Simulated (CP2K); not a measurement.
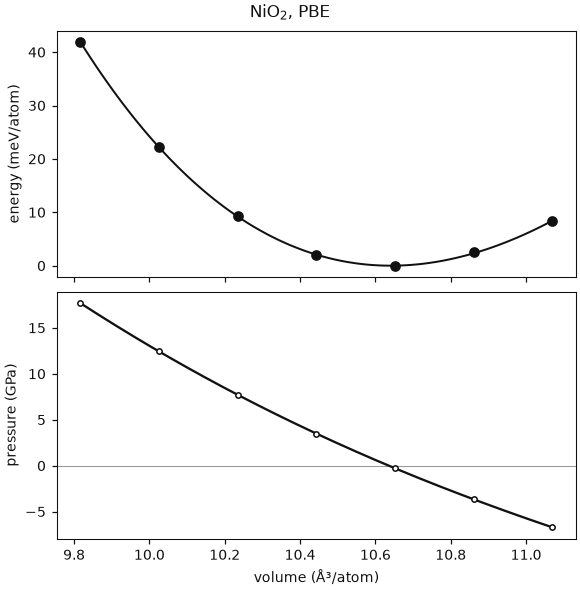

The figure shows the energy and pressure against volume for NiO₂, space group P-3m1 (No. 164).

The given structure:
```cif
data_structure
_symmetry_space_group_name_H-M 'P 1'
_symmetry_Int_Tables_number 1
_cell_length_a 2.7988
_cell_length_b 2.7988
_cell_length_c 4.6183
_cell_angle_alpha 90.000
_cell_angle_beta 90.000
_cell_angle_gamma 120.000
_cell_volume 31.33
loop_
_atom_site_label
_atom_site_type_symbol
_atom_site_fract_x
_atom_site_fract_y
_atom_site_fract_z
_atom_site_occupancy
Ni1 Ni 0.00000 0.00000 0.50000 1
O1 O 0.33333 0.66667 0.29396 1
O2 O 0.66667 0.33333 0.70604 1
```

Method: DFT in Gaussian orbitals with a plane-wave density, collinear spins; energies at scaled volumes of the given cell, shape and fractions fixed, counted from the fit's minimum, third-order Birch-Murnaghan fit (CP2K 2026.2). Level: PBE, collinear spin.

- k mesh: 11×11×6
- occupations: Fermi–Dirac
- smearing width: 0.05 eV
- potentials: GTH PBE with UZH TZVP basis
- density cutoff: 8844 eV
- program settings: ngrids 5, basis sets Ni TZVP-MOLOPT-PBE-GTH-q18, basis sets O TZVP-MOLOPT-PBE-GTH-q6, cutoff ry 650 Ry, rel cutoff ry 60 Ry

How stiff is the solid, and where is its volume at rest?

Answer. A third-order Birch–Murnaghan fit gives V0 = 10.64 Å³/atom, B0 = 172 GPa and B′ = 6.4.

How does the pressure vary with volume?

Answer. It falls from 17.70 GPa at volume 9.82 Å³/atom to −6.71 GPa at 11.07 Å³/atom, and changes sign near 10.64 Å³/atom.

Keep in mind: shape and atomic fractions are frozen while scaling, which makes layered, chain and framework solids too stiff.

The PBE equation of state behind this (3 atoms in its input) took 25 min of wall time on one thread of Arm Neoverse V1. The host was shared with other jobs, which can slow a run.
